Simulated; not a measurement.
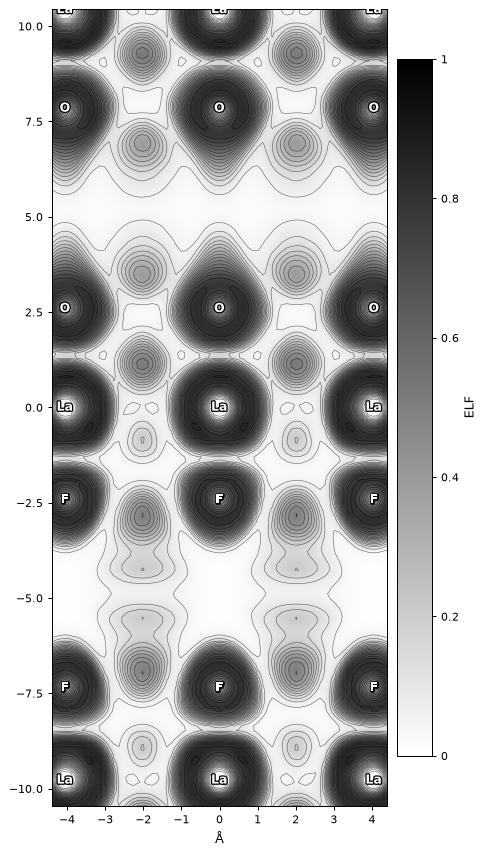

The picture shows: LaOF. ELF on the (010) plane of the conventional cell.

Space group R-3m.

All numbers below come from DFT LDA, plane waves, PAW.

> What does the map show?

Atoms in the plane: La, O and F. La–F (2.43 Å): the ELF is about 0.25 at the midpoint and 0.10 at its lowest between the atoms (a closed-shell, largely ionic contact). La–O (2.59 Å): the ELF is about 0.20 at the midpoint: a closed-shell, largely ionic contact. The features right at La lie inside the PAW spheres, where the map follows smoothed inner orbitals and isn't to be read closely.

Time and hardware: the run behind this (6 atoms in its input) took 6.2 s on one thread of Arm Neoverse V2. The host was shared, so the time is rough. The program was a development build.
